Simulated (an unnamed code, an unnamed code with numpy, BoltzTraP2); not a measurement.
# Cu2O (Cuprite): electron mobility, acoustic against temperature, fitted and tested on a withheld row

The database entry behind the starting cell differs from later determinations by our own check (0.1 to 0.3 % short, probably kX units), so it need not match the best structure at ambient conditions.

System: Cu2O (Cuprite), 4 Cu and 2 O in the cell, space group Pn-3m. Cell as run: a = 4.260, b = 4.260, c = 4.260 Å, angles 90.0, 90.0, 90.0°, 6 atoms. From the study “What limits the mobility in Cu2O (Cuprite)”.

Method: DFT PBEsol, scalar-relativistic, plane waves, PAW (unnamed code). Settings shared by all rows: cutoff 420 eV. The relaxation-time mobilities include in-scattering, computed again from the inputs after a first pass without it. The continuum model cannot tell whether a carrier traps itself on a few atoms, as holes do in many halides and oxides. Two models stand side by side: the polaron model dresses the carrier and counts polar modes alone, while the relaxation-time model keeps the bare mass and adds acoustic and impurity scattering, so their mobilities need not agree. Hellwarth's formula also reads low where kT is well under the phonon energy, by about 3kT/2ħω. These are closed-form models on parabolic, isotropic bands, good for trends.

Models at n = N_ionised = 1e16 cm^-3; no intervalley or optical deformation scattering.

Results; the value marked ? is withheld:

```
temperature (K)  electron mobility, acoustic (cm²/Vs)
            100                                  1490
            150                                   810
            200                                   526
            300                                     ?
            400                                   186
            500                                   133
            700                                    80
```

What electron mobility, acoustic should the row at temperature = 300 K hold? Fit a suitable law to the other rows.

**Law.** Phonon-limited mobilities often follow a power of the temperature over a limited range, a straight line of ln μ against ln T. Only rows from 200 K up are used. In symbols, ln μ = c0 + c1 ln T, with electron mobility, acoustic in cm²/Vs.

**Fit.** Least squares on 4 rows: the means are 6.01388 for ln T and 5.19083 for ln μ; the sums about the means are Sxx = 0.841449 and Sxy = -1.26449. So c1 = Sxy/Sxx = -1.5028 and c0 = 5.19083 − c1 × 6.01388 = 14.228.

```
temperature (K)    ln T    ln μ  computed    fit  computed − fit
            200  5.2983  6.2653       526  526.2            -0.2
            400  5.9915  5.2257       186  185.7             0.3
            500  6.2146  4.8903       133  132.8             0.2
            700  6.5511  4.3820        80   80.1            -0.1
```

The exponent is c1 = -1.5, so μ goes as T^-1.5 over this range. This recovers the T^(−3/2) law that the deformation-potential formula has built in.

**Prediction.** At temperature = 300 K, ln T = 5.7038, the fit gives ln μ = 5.6563, so the law predicts 286.1 cm²/Vs. The computed value is 286 cm²/Vs, within one unit of its last digit of the prediction. The row lies between fitted rows, so this is an interpolation.

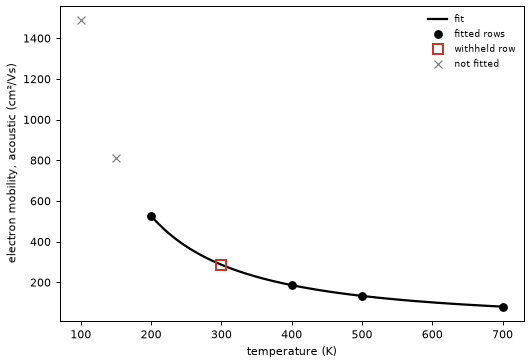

The rows, the fitted law and the withheld row.

Wall times in the study that this comes from, which may hold more runs than are used here (PBEsol, Cu2O, 6 atoms), all on 4 threads of Arm Neoverse V1, shared host:

| program | run | k-mesh | cutoff | dense mesh | runs | wall time |
| --- | --- | --- | --- | --- | --- | --- |
| unnamed code | SCF | 4×4×4 | 420 eV | – | 1 | 0.92 s |
| unnamed code | SCF | 8×8×8 | 420 eV | – | 1 | 2.9 s |
| unnamed code | SCF, dense-mesh levels and bands, from a saved state | 8×8×8 | 420 eV | 12×12×12 | 1 | 6.3 s |
| unnamed code | SCF and states at listed k-points, from a saved state | 8×8×8 | 420 eV | – | 1 | 8.7 s |
| BoltzTraP2 | BoltzTraP2 interpolation and integration | – | – | 12×12×12 | 1 | 6.4 s |
| unnamed code | SCF and states at listed k-points | 6×6×6 | 420 eV | – | 4 | 2.1 to 3.6 s each |
| unnamed code | relaxation of atoms and states at listed k-points | 6×6×6 | 420 eV | – | 2 | 13 s each |
| unnamed code | DFPT phonons | 8×8×8 | 420 eV | – | 1 | 2.1 min |

[Launcher and loader lines and one remark on files are left out of these logs.]

[Logs are printed without paths, hosts, clocks, repeated set-up lines and the standing remarks that a program may print on its own settings, such as how far it seeks lower states.]

[Hosts, paths, dates, database ids (printed as entryN), source tags and the programs' standing remarks are cut or masked in the printed files.]
